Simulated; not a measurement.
# Ti3SiN4: what a guessed cell relaxes into

Aim: relax a trial structure of Ti3SiN4 and see where it ends.

Program: an electronic-structure code. Level of theory: DFT PBE, scalar-relativistic, plane waves, PAW. These are calculated values, not measurements.

## (1) The starting structure

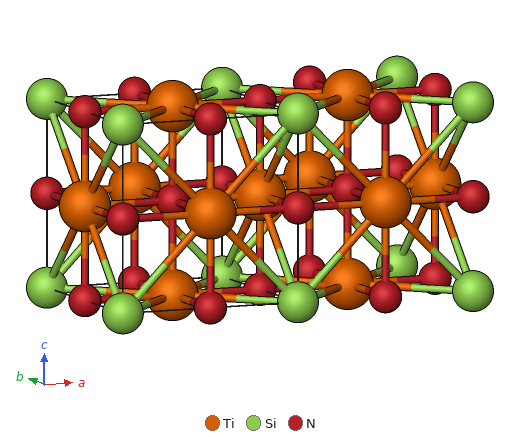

The starting structure, seen slightly off an axis (titanium orange, silicon green, nitrogen red). 2×1×1 cells are drawn. Atoms on the faces are drawn again on the opposite ones.

Coordinates:

```
CELL_PARAMETERS angstrom
4.62808 0.00000 0.00000
0.00000 4.62808 0.00000
0.00000 0.00000 4.62808
ATOMIC_POSITIONS crystal
Ti 0.50000 0.00000 0.50000
Ti 0.50000 0.50000 0.00000
Ti 0.00000 0.50000 0.50000
Si 0.00000 0.00000 0.00000
N 0.00000 0.50000 0.00000
N 0.50000 0.50000 0.50000
N 0.00000 0.00000 0.50000
N 0.50000 0.00000 0.00000
```

The start is an ordering of an alloy on its end members' structure types: elements ordered on the sites of the TiN type, Ti/Si on Ti (Pm-3m, No. 221).

## (2) Probe: one point on a coarse mesh

Contents of input.yaml:

```yaml
crystal:
  lattice:
    - [4.62807624, 0.0, 0.0]
    - [0.0, 4.62807624, 0.0]
    - [0.0, 0.0, 4.62807624]
  atoms:
    - { symbol: Ti, position: [0.5, 0.0, 0.5], spin: 1.0 }
    - { symbol: Ti, position: [0.5, 0.5, 0.0], spin: 1.0 }
    - { symbol: Ti, position: [0.0, 0.5, 0.5], spin: 1.0 }
    - { symbol: Si, position: [0.0, 0.0, 0.0] }
    - { symbol: "N", position: [0.0, 0.5, 0.0] }
    - { symbol: "N", position: [0.5, 0.5, 0.5] }
    - { symbol: "N", position: [0.0, 0.0, 0.5] }
    - { symbol: "N", position: [0.5, 0.0, 0.0] }
basis:
  ecutwfc: 420
kpoints:
  mp_grid: { grid: [4, 4, 4] }
hamiltonian:
  xc: pbe
scf:
  occupations: { method: gaussian, width: 0.1 }
  lower_state_search: "off"
output:
  forces: true
  stress: true
  eigenvalues: true
  populations: true
magnetization:
  spin_polarized: true
```

Launch:

```sh
> dft run input.yaml --threads 1 --pin off --max-ram 2560MiB --backend cpu --events-out ev --progress --plain --runs-dir out
```

What it wrote (excerpt; [...] marks lines left out):

```text
Warning: RAYON_NUM_THREADS=1 ignored (pool sized by the plan → 1); use --threads N
[...]
Pseudopotentials: kind: paw
Pseudopotential: Ti, paw, valence charge 12, recommended cutoff 420 eV (normal), Ti.paw
Pseudopotential: Si, paw, valence charge 4, recommended cutoff 420 eV (normal), Si.paw
Pseudopotential: N, paw, valence charge 5, recommended cutoff 420 eV (normal), N.paw
Functional definition: PBE
[...]
Crystal: 8 atoms, lattice volume = 99.129 Å³
Basis set: ecut = 420 eV, 1935 PW (Γ), exchange–correlation on 64×64×64 points (8 copies of the dense FFT grid, shifted against one another)
Bands: 40, of which v1, the nominal top of the filled ones, is band 30 counted from 1 (29 counted from 0)
Symmetry: 48 space group operations
[...]
  atom   6  N      0.00000000    -0.00000000    -0.00000000
  atom   7  N      0.00000000    -0.00000000    -0.00000000
  atom   8  N      0.00000000    -0.00000000     0.00000000
[...]
--- Stress (GPa, compression-positive) ---
      -36.019586       0.000000       0.000000
        0.000000     -36.019586       0.000000
        0.000000       0.000000     -36.019586
  P = ⅓ Tr σ = -36.0196 GPa (-360.196 kbar)
--- Band table (eV; the first three rows and the last of 20) ---
[...]
--- Löwdin populations: 8 sites ---
  site symbol       q [e]    m [muB]
     0     Ti     10.9656     0.1331
     1     Ti     10.9656     0.1331
     2     Ti     10.9656     0.1331
     3     Si      3.3309     0.0106
     4      N      5.8469    -0.0010
     5      N      5.8878    -0.0082
     6      N      5.8469    -0.0010
     7      N      5.8469    -0.0010
  spilling = 0.005730 (of n_electrons = 60.000000)
```

It took 5.1 s on 1 thread of Intel Xeon 6975P-C (Granite Rapids), shared host; peak memory 0.45 GiB.

By site:

```csv
atom,moment in the atom's sphere (μB),Löwdin electrons
Ti1,0.10,10.97
Ti2,0.10,10.97
Ti3,0.10,10.97
Si4,0.01,3.33
N5,0.00,5.85
N6,-0.01,5.89
N7,0.00,5.85
N8,0.00,5.85
```

The Löwdin counts miss 0.34 of the 60 electrons, which the atomic orbitals do not span, so they are no charges.

The probe gives pressure -36.0 GPa, largest force 0.00 eV/Å, gap on this mesh none (metal). A guess like this is first relaxed loosely on the coarse mesh.

## (3) A loose first relaxation

input.yaml, as its differences from that of step 2:

```diff
@@ -30 +30,6 @@
   spin_polarized: true
+relax:
+  adjacent_minimum: "off"
+  f_tol: 0.04
+  max_steps: 70
+  cell: { stress_tol: 0.4 }
```

Launch:

```sh
> dft run input.yaml --threads 1 --pin off --max-ram 2560MiB --backend cpu --events-out ev --progress --plain --runs-dir out
```

What it wrote:

```text
Warning: RAYON_NUM_THREADS=1 ignored (pool sized by the plan → 1); use --threads N
Engine: dft, x86_64-unknown-linux-gnu
[... 5 set-up lines as earlier in the session ...]
  parameter kappa = 0.804
  parameter beta = 0.06672455060314922
  exchange = pbe_x(kappa = kappa, mu = beta*pi^2/3)
  correlation = pbe_c(beta = beta)
Crystal: 8 atoms, lattice volume = 99.129 Å³
Basis set: ecut = 420 eV, 1935 PW (Γ), exchange–correlation on 64×64×64 points (8 copies of the dense FFT grid, shifted against one another)
Bands: 40, of which v1, the nominal top of the filled ones, is band 30 counted from 1 (29 counted from 0)
[... 1 set-up line as earlier in the session ...]
Space group: Pm-3m (ITA 221), of the structure as read, at distance tolerance 4.6e-5 Å
Magnetic group: BNS 221.92 (UNI 1594), of the structure as read, at distance tolerance 4.6e-5 Å
k-points: 10 of 64
Non-local potential: Ti, projectors of the file, l = 0: 3, l = 1: 2, l = 2: 3, l = 3: 1
Non-local potential: Si, projectors of the file, l = 0: 2, l = 1: 2, l = 2: 2
Non-local potential: N, projectors of the file, l = 0: 2, l = 1: 2, l = 2: 1
PAW form: soft (Blöchl's): semilocal exchange-correlation on the pseudo side does not see the compensation charge
PAW one-centre angular grid: Ti, 590 points (default); XC on 64 Gauss nodes
PAW one-centre angular grid: Si, 110 points (default); XC on 64 Gauss nodes
PAW one-centre angular grid: N, 110 points (default); XC on 64 Gauss nodes
Initial density: superposition of atomic densities (chi_scale 0.1, normalization cell, long waves kept (reshape's long-wave potential 0.02 eV rms))
Starting moments: Σ|m| = 3 μB on 3 of 8 sites
Initial wavefunctions: pseudopotential atomic-orbital guess
Functional: x = pbe(κ = 0.804, μ = 0.2195149727645171), c = pbe(β = 0.06672455060314922)
SCF iter   1: F=—  HF=-9677.319326 eV  |F-HF|=—  |Δ(HF+E_count)|=         —  Δρ=4.06e-2 (↑3.56e-2 ↓4.06e-2)  dr2=4.58e0  dr2_m=7.71e-1  M=1.288 μB ∫|m|=1.611 μB  β_m=0.30  ethr=3.10e-3  ⟨swp⟩=4.9  Hψ=2966  notcnv=0
preconditioner: auto → Kerker (q_TF=auto, 2.509 Å⁻¹)  [metal: Δε(μ)=0.093 eV  Ē_g=7.501 eV  σ=0.100 eV  W_gap=0.41  n_scr=26 (ndim 8)  ℏωp=22.4 eV  f_vac=0.000  D(μ)=3.44/eV (n_scr^D=26)]
spin=Collinear: Kerker preconditioning applied to the charge; magnetization (m = ρ↑ − ρ↓) channel mixes plain (no charge-response kernel on spin).
SCF iter   2: F=—  HF=-9676.930895 eV  |F-HF|=—  |Δ(HF+E_count)|=   3.88e-1  Δρ=3.01e-2 (↑2.54e-2 ↓3.01e-2)  dr2=2.38e0  dr2_m=4.14e-1  M=1.293 μB ∫|m|=1.558 μB  β_m=0.30  ethr=3.10e-3  ⟨swp⟩=1.8  Hψ=1006  notcnv=0  defer=27
preconditioner: auto → Resta (q_TF=auto, 2.509 Å⁻¹)  ε∞=10.1  [insulator: Δε(μ)=0.130 eV  Ē_g=7.427 eV  σ=0.100 eV  W_gap=0.54  n_scr=26 (ndim 8)  ℏωp=22.4 eV  f_vac=0.000  D(μ)=3.21/eV (n_scr^D=26)  ε∞_Penn≈10.1]
spin=Collinear: Resta preconditioning applied to the charge; magnetization (m = ρ↑ − ρ↓) channel mixes plain (no charge-response kernel on spin).
SCF iter   3: F=—  HF=-9676.524169 eV  |F-HF|=—  |Δ(HF+E_count)|=   4.07e-1  Δρ=1.83e-2 (↑1.83e-2 ↓1.67e-2)  dr2=2.13e-1  dr2_m=2.20e-1  M=1.367 μB ∫|m|=1.521 μB  β_m=0.30  ethr=3.10e-3  ⟨swp⟩=2.0  Hψ=1211  notcnv=0  defer=27
SCF iter   4: F=—  HF=-9676.519897 eV  |F-HF|=—  |Δ(HF+E_count)|=   4.27e-3  Δρ=1.43e-2 (↑1.43e-2 ↓1.12e-2)  dr2=4.19e-2  dr2_m=1.38e-1  M=1.268 μB ∫|m|=1.410 μB  β_m=0.30  ethr=3.56e-4  ⟨swp⟩=2.5  Hψ=1335  notcnv=0  defer=52
SCF iter   5: F=—  HF=-9676.533371 eV  |F-HF|=—  |Δ(HF+E_count)|=   1.35e-2  Δρ=9.63e-3 (↑9.58e-3 ↓9.63e-3)  dr2=7.26e-3  dr2_m=8.12e-2  M=1.213 μB ∫|m|=1.344 μB  β_m=0.30  ethr=6.98e-5  ⟨swp⟩=2.2  Hψ=1296  notcnv=0  defer=52
SCF iter   6: F=—  HF=-9676.545938 eV  |F-HF|=—  |Δ(HF+E_count)|=   1.26e-2  Δρ=7.86e-3 (↑7.86e-3 ↓7.67e-3)  dr2=2.71e-3  dr2_m=5.41e-2  M=1.140 μB ∫|m|=1.262 μB  β_m=0.30  ethr=1.21e-5  ⟨swp⟩=2.0  Hψ=1070  notcnv=0  defer=52
SCF iter   7: F=—  HF=-9676.554448 eV  |F-HF|=—  |Δ(HF+E_count)|=   8.51e-3  Δρ=6.40e-3 (↑6.25e-3 ↓6.40e-3)  dr2=5.63e-4  dr2_m=3.62e-2  M=1.079 μB ∫|m|=1.193 μB  β_m=0.30  ethr=4.52e-6  ⟨swp⟩=2.2  Hψ=1031  notcnv=0  defer=52
SCF iter   8: F=—  HF=-9676.560188 eV  |F-HF|=—  |Δ(HF+E_count)|=   5.74e-3  Δρ=5.34e-3 (↑5.20e-3 ↓5.34e-3)  dr2=2.71e-4  dr2_m=2.52e-2  M=1.023 μB ∫|m|=1.128 μB  β_m=0.30  ethr=9.38e-7  ⟨swp⟩=2.0  Hψ=1203  notcnv=0  defer=52
Mixer restart at iter 8: flushing history
spin-set hold released at iteration 8 (site moments contracting): the magnetisation degrees of freedom join the quasi-Newton model from the next iteration; the mixer history was flushed
SCF iter   9: F=—  HF=-9676.564253 eV  |F-HF|=—  |Δ(HF+E_count)|=   4.07e-3  Δρ=4.60e-3 (↑4.60e-3 ↓4.43e-3)  dr2=6.25e-5  dr2_m=1.85e-2  M=0.965 μB ∫|m|=1.064 μB  β_m=0.41  ethr=4.52e-7  ⟨swp⟩=2.3  Hψ=1175  notcnv=0  defer=52
SCF iter  10: F=—  HF=-9676.575059 eV  |F-HF|=—  |Δ(HF+E_count)|=   1.08e-2  Δρ=2.61e-3 (↑1.63e-3 ↓2.61e-3)  dr2=2.38e-3  dr2_m=3.85e-3  M=0.769 μB ∫|m|=0.841 μB  β_m=0.54  ethr=1.04e-7  ⟨swp⟩=2.8  Hψ=1580  notcnv=0  defer=52
SCF iter  11: F=—  HF=-9676.578851 eV  |F-HF|=—  |Δ(HF+E_count)|=   3.79e-3  Δρ=8.28e-4 (↑8.28e-4 ↓6.19e-4)  dr2=8.03e-4  dr2_m=3.88e-4  M=0.598 μB ∫|m|=0.647 μB  β_m=0.76  ethr=1.04e-7  ⟨swp⟩=3.0  Hψ=1565  notcnv=0  defer=51
SCF iter  12: F=—  HF=-9676.579823 eV  |F-HF|=—  |Δ(HF+E_count)|=   9.71e-4  Δρ=4.12e-4 (↑4.12e-4 ↓3.90e-4)  dr2=5.40e-5  dr2_m=1.41e-4  M=0.539 μB ∫|m|=0.576 μB  β_m=0.88  ethr=1.04e-7  ⟨swp⟩=2.4  Hψ=1397  notcnv=0  defer=51
SCF iter  13: F=—  HF=-9676.580268 eV  |F-HF|=—  |Δ(HF+E_count)|=   4.46e-4  Δρ=2.24e-4 (↑2.24e-4 ↓1.76e-4)  dr2=4.89e-5  dr2_m=2.60e-5  M=0.470 μB ∫|m|=0.496 μB  β_m=0.78  ethr=9.00e-8  ⟨swp⟩=2.2  Hψ=1410  notcnv=0  defer=49
SCF iter  14: F=—  HF=-9676.579539 eV  |F-HF|=—  |Δ(HF+E_count)|=   7.29e-4  Δρ=1.39e-4 (↑8.30e-5 ↓1.39e-4)  dr2=9.50e-6  dr2_m=1.03e-5  M=0.448 μB ∫|m|=0.471 μB  β_m=0.80  ethr=8.14e-8  ⟨swp⟩=2.8  Hψ=1374  notcnv=0  defer=45
SCF iter  15: F=—  HF=-9676.579570 eV  |F-HF|=—  |Δ(HF+E_count)|=   3.02e-5  Δρ=4.98e-5 (↑4.01e-5 ↓4.98e-5)  dr2=3.66e-7  dr2_m=1.77e-6  M=0.421 μB ∫|m|=0.441 μB  β_m=0.90  ethr=1.58e-8  ⟨swp⟩=2.1  Hψ=1366  notcnv=0  defer=45
SCF iter  16: F=—  HF=-9676.579575 eV  |F-HF|=—  |Δ(HF+E_count)|=   5.48e-6  Δρ=1.55e-5 (↑1.55e-5 ↓8.14e-6)  dr2=4.69e-8  dr2_m=1.20e-7  M=0.405 μB ∫|m|=0.424 μB  β_m=0.95  ethr=1.67e-10  ⟨swp⟩=7.4  Hψ=3853  notcnv=0
iter 17 did not close the SCF: its close was put off for a magnetic moment that had not settled (scf_convergence_deferred on its scf_iter line)
SCF iter  17: F=-9676.579575 eV  HF=-9676.579575 eV  |F-HF|=7.05e-9  |Δ(HF+E_count)|=   2.83e-7  Δρ=6.73e-6 (↑3.96e-6 ↓6.73e-6)  dr2=3.08e-8  dr2_m=2.13e-8  M=0.405 μB ∫|m|=0.423 μB  β_m=0.98  ethr=7.82e-11  ⟨swp⟩=4.0  Hψ=2346  notcnv=0
iter 18 did not close the SCF: its close was put off for a magnetic moment that had not settled (scf_convergence_deferred on its scf_iter line)
SCF iter  18: F=-9676.579575 eV  HF=-9676.579575 eV  |F-HF|=6.73e-10  |Δ(HF+E_count)|=   6.47e-8  Δρ=2.59e-6 (↑2.59e-6 ↓2.03e-6)  dr2=4.93e-9  dr2_m=4.21e-9  M=0.404 μB ∫|m|=0.422 μB  β_m=0.99  ethr=5.13e-11  ⟨swp⟩=1.5  Hψ=2279  notcnv=0
iter 19 did not close the SCF: its close was put off for a magnetic moment that had not settled (scf_convergence_deferred on its scf_iter line)
SCF iter  19: F=-9676.579575 eV  HF=-9676.579575 eV  |F-HF|=1.93e-9  |Δ(HF+E_count)|=   1.48e-8  Δρ=1.03e-6 (↑3.86e-7 ↓1.03e-6)  dr2=2.23e-9  dr2_m=1.95e-10  M=0.403 μB ∫|m|=0.421 μB  β_m=0.98  ethr=8.21e-12  ⟨swp⟩=1.1  Hψ=2257  notcnv=0
SCF iter  20: F=-9676.579575 eV  HF=-9676.579575 eV  |F-HF|=3.89e-10  |Δ(HF+E_count)|=  2.26e-10  Δρ=3.48e-7 (↑3.48e-7 ↓2.92e-7)  dr2=4.43e-10  dr2_m=2.16e-11  M=0.403 μB ∫|m|=0.421 μB  ethr=3.72e-12  ⟨swp⟩=1.0  Hψ=2171  notcnv=0
SCF 1 converged in 20 iterations: F = -9676.579575 eV  dr2 = 4.43e-10
relax step   1: F+E_penalty+E_count = -9676.57957548 eV  Δ(F+E_penalty+E_count) = +0.000e0 eV  max|allowed force component| = 4.889e-29 eV/Å  Δτ_max = 0.0000 Å  P = -36.020 GPa  Ω = 99.129 Å³  (20 SCF iters, dr2 threshold 1.00e-7 eV, accepted)
[... from here on, the SCF cycles and remarks between the steps are left out ...]
relax step   2: F+E_penalty+E_count = -9679.16332479 eV  Δ(F+E_penalty+E_count) = -2.584e0 eV  max|allowed force component| = 1.086e-29 eV/Å  Δτ_max = 0.0000 Å  P = -20.843 GPa  Ω = 85.327 Å³  energy of the carried Pulay correction = +3.374e-2 eV  (11 SCF iters, dr2 threshold 8.00e-7 eV, accepted)
relax step   3: F+E_penalty+E_count = -9679.68247692 eV  Δ(F+E_penalty+E_count) = -5.192e-1 eV  max|allowed force component| = 1.007e-29 eV/Å  Δτ_max = 0.0000 Å  P = +13.015 GPa  Ω = 72.869 Å³  energy of the carried Pulay correction = +6.886e-2 eV  (11 SCF iters, dr2 threshold 8.00e-7 eV, accepted)
relax step   4: F+E_penalty+E_count = -9679.81320287 eV  Δ(F+E_penalty+E_count) = -1.307e-1 eV  max|allowed force component| = 1.305e-29 eV/Å  Δτ_max = 0.0000 Å  P = -0.882 GPa  Ω = 76.826 Å³  energy of the carried Pulay correction = +5.717e-2 eV  (10 SCF iters, dr2 threshold 8.00e-7 eV, accepted)
relax step   5: F+E_penalty+E_count = -9679.81480275 eV  Δ(F+E_penalty+E_count) = -1.600e-3 eV  max|allowed force component| = 2.452e-29 eV/Å  Δτ_max = 0.0000 Å  P = -0.006 GPa  Ω = 76.543 Å³  energy of the carried Pulay correction = +5.798e-2 eV  (9 SCF iters, dr2 threshold 8.00e-7 eV, accepted)
relax step   6: F+E_penalty+E_count = -9679.79306452 eV  Δ(F+E_penalty+E_count) = +2.174e-2 eV  max|allowed force component| = 1.929e-29 eV/Å  Δτ_max = 0.0000 Å  P = -0.430 GPa  Ω = 76.543 Å³  stress off target by 4.30e-1 GPa  SCF on the basis re-selected at this cell (its energy is not comparable with the rows above)  (5 SCF iters)
relax step   7: F+E_penalty+E_count = -9679.79366161 eV  Δ(F+E_penalty+E_count) = -5.971e-4 eV  max|allowed force component| = 7.819e-30 eV/Å  Δτ_max = 0.0000 Å  P = +0.009 GPa  Ω = 76.405 Å³  energy of the carried Pulay correction = +4.154e-4 eV  (8 SCF iters, dr2 threshold 4.63e-7 eV, accepted)
relax step   8: F+E_penalty+E_count = -9679.79317235 eV  Δ(F+E_penalty+E_count) = +4.893e-4 eV  max|allowed force component| = 9.039e-30 eV/Å  Δτ_max = 0.0000 Å  P = +0.001 GPa  Ω = 76.405 Å³  stress off target by 6.47e-4 GPa  SCF on the basis re-selected at this cell (its energy is not comparable with the rows above)  (3 SCF iters)
basis re-selected at this cell: Δ(F+E_penalty+E_count) = +4.893e-4 eV, ΔP = -0.008 GPa vs the last step (what re-selecting the basis moved, of the pressure what is left beyond the Pulay correction that the steps carried, after the strain that the cell walked since its last selection, with what the two solves' SCF thresholds leave and, on support functions, any second-order correction that the steps lacked; it is no measure of the basis error at this ecutwfc). This SCF's stress stands 6.47e-4 GPa from its target on what of the cell is left free (relax.cell.stress_tol is 4.00e-1 GPa) and its largest allowed force component is 9.04e-30 eV/Å (relax.f_tol is 4.00e-2 eV/Å): within both
SCF converged after 3 iterations
Magnetization: 0.0000 μB (30.0000 up, 30.0000 down)
Absolute magnetization: 0.0000 μB (∫|ρ↑−ρ↓|, with the PAW one-centre terms)
Spin contamination: 0.0000 ħ² per cell (⟨S²⟩ above its minimum at these occupations)
Per-site moments (μB) at R_I (Å): [(8.257229935532146e-6, 0.8751894138264864), (8.257229935380016e-6, 0.8751894138264864), (8.257229935426548e-6, 0.8751894138264864), (3.118043843570386e-6, 0.8751894138264864), (5.222092692930961e-7, 0.8751894138264864), (-2.0906046451096832e-7, 0.8751894138264864), (5.222092693526672e-7, 0.8751894138264864), (5.222092692583762e-7, 0.8751894138264864)]
Free energy (F): -9679.793172 eV
Harris-Foulkes:  -9679.793172 eV  (|F-HF|=1.87e-9)
Internal energy: -9679.763378 eV  (E = F + TS)
E sigma→0 (E₀):  -9679.778275 eV
Entropy (-TS):   -0.029794 eV (-3.724 meV/atom)
Fermi energy:    16.098344 eV
--- Per-component energies (eV) ---
  E_band       = -260.354907
  E_kinetic    = 1391.822294
  E_local      = -2891.805171  (includes V_loc(G=0)·N_el)
  E_nonlocal   = 224.589621
  E_hartree    = 1165.310849
  E_xc         = -595.880791
  E_vxc        = -729.173703  (∫ρ·V_xc dr)
  E_paw        = -4160.924883  (= ΣΔE_a)
  E_vpaw       = -586.409995  (= ΣTr[D̂ρ^β])
  E_aug_tail   = 0.000730  (compensation charges beyond the density's cutoff)
  E_ewald      = -4812.876027
  E_smearing   = -0.029794  (= −TS)
  E_closure    = 0.000000  (closes the sum)
  Σ components = -9679.793172   (vs F -9679.793172, Δ=0.00e0)
--- Forces (eV/Å), atoms counted from 1 ---
  atom   1  Ti     0.00000000     0.00000000    -0.00000000
  atom   2  Ti     0.00000000     0.00000000    -0.00000000
  atom   3  Ti     0.00000000     0.00000000     0.00000000
  atom   4  Si     0.00000000    -0.00000000    -0.00000000
  atom   5  N     -0.00000000     0.00000000     0.00000000
  atom   6  N     -0.00000000     0.00000000    -0.00000000
  atom   7  N      0.00000000     0.00000000    -0.00000000
  atom   8  N     -0.00000000     0.00000000    -0.00000000
  max |Σ_I F_I| component: 8.32e-30 eV/Å
--- Stress (GPa, compression-positive) ---
        0.000647      -0.000000       0.000000
       -0.000000       0.000647      -0.000000
        0.000000      -0.000000       0.000647
  P = ⅓ Tr σ = 0.0006 GPa (0.006 kbar)
--- Band table (eV; the first three rows and the last of 20) ---
  k-point 0 ↑: bands = ["-41.6975", "-41.6012", "-41.6012", "-18.1571", "-18.1571", "-18.1571", "-17.9500", "-17.9500", "-17.9500", "-17.7623", "-17.7623", "-17.7623", "-2.0398", "0.2817", "0.4367", "0.4367", "8.3185", "8.3185", "8.3185", "11.9981", "11.9981", "11.9981", "12.7803", "12.7803", "12.7803", "12.8749", "13.5528", "13.5528", "13.5528", "13.9277", "13.9277", "13.9277", "16.2190", "16.2190", "16.2190", "17.0307", "17.0307", "17.7152", "18.5077", "18.5077"]
[... 3 lines left out ...]
--- Relaxed structure (6 steps of the walk, 6 accepted, 2 SCFs on fresh bases) ---
  F+E_penalty+E_count = -9679.79317235 eV   max|allowed force component| = 9.039e-30 eV/Å   (the final SCF, on the basis selected at the relaxed cell)
  cell:  # Å, volume = 76.4054 Å³
    - [4.243342612492055, -9.950638046000717e-34, -2.0864241064195054e-34]
    - [3.1135867434260315e-33, 4.243342612492055, 0.0]
    - [-2.2629676846550025e-33, 0.0, 4.243342612492055]
  atoms:
    - { symbol: Ti, position: [0.5, 1.1260312098772168e-37, 0.5] }
    - { symbol: Ti, position: [0.5, 0.5, -3.3865600075015105e-39] }
    - { symbol: Ti, position: [-5.664021650747394e-37, 0.5, 0.5] }
    - { symbol: Si, position: [9.778692087158487e-37, -3.2087656286061093e-37, -5.757152051703096e-38] }
    - { symbol: N, position: [-2.2774616198993907e-37, 0.5, 2.370592020547397e-38] }
    - { symbol: N, position: [0.5, 0.5, 0.5] }
    - { symbol: N, position: [-3.022504826631504e-37, 4.4871920385930253e-38, 0.5] }
    - { symbol: N, position: [0.5, -1.2445608110053446e-37, -3.3865600327324094e-39] }
--- Löwdin populations: 8 sites ---
  site symbol       q [e]    m [muB]
     0     Ti     11.1154     0.0000
     1     Ti     11.1154     0.0000
     2     Ti     11.1154     0.0000
     3     Si      3.1026     0.0000
     4      N      5.8045     0.0000
     5      N      5.7840    -0.0000
     6      N      5.8045     0.0000
     7      N      5.8045     0.0000
  spilling = 0.005899 (of n_electrons = 60.000000)
```

Wall time 27 s (1 thread of Intel Xeon 6975P-C (Granite Rapids), shared host); peak memory 0.47 GiB.

Step by step:

| step | energy from step 1 (eV/cell) | largest force component (eV/Å) | pressure (GPa) | volume (Å³) |
| --- | --- | --- | --- | --- |
| 1 | 0.0000 | 0.0000 | -36.02 | 99.13 |
| 2 | -2.5837 | 0.0000 | -20.84 | 85.33 |
| 3 | -3.1029 | 0.0000 | 13.01 | 72.87 |
| 4 | -3.2336 | 0.0000 | -0.88 | 76.83 |
| 5 | -3.2352 | 0.0000 | -0.01 | 76.54 |
| 6 | -3.2135 | 0.0000 | -0.43 | 76.54 |
| 7 | -3.2141 | 0.0000 | 0.01 | 76.41 |
| 8 | -3.2136 | 0.0000 | 0.00 | 76.41 |

Step 1 is the start. Steps 6, 8 each repeat the geometry before them on a plane-wave basis chosen anew, so the energy can jump there without any move.

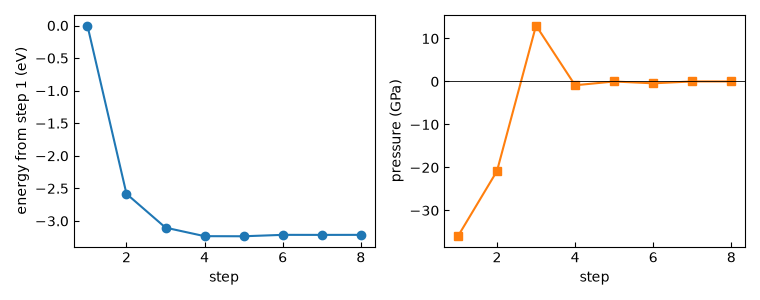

Energy and pressure along the relaxation.

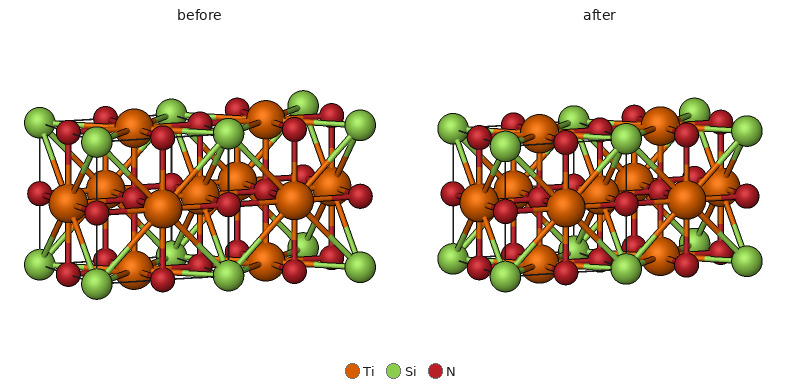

Before and after, at one scale.

|  | before | after | change |
| --- | --- | --- | --- |
| a (Å) | 4.628 | 4.243 | -8.3 % |
| b (Å) | 4.628 | 4.243 | -8.3 % |
| c (Å) | 4.628 | 4.243 | -8.3 % |
| volume (Å³/atom) | 12.39 | 9.55 | -22.9 % |
| shortest distance (Å) | 2.314 | 2.122 | -8.3 % |
| space group (0.01 Å) | Pm-3m | Pm-3m | same |

The run keeps the 48 symmetry operations of the start, so it could not have lowered the symmetry.

By site:

```csv
atom,Löwdin electrons
Ti1,11.12
Ti2,11.12
Ti3,11.12
Si4,3.10
N5,5.80
N6,5.78
N7,5.80
N8,5.80
```

The Löwdin counts miss 0.35 of the 60 electrons, which the atomic orbitals do not span, so they are no charges.

(Continued in part 2 of 2.)
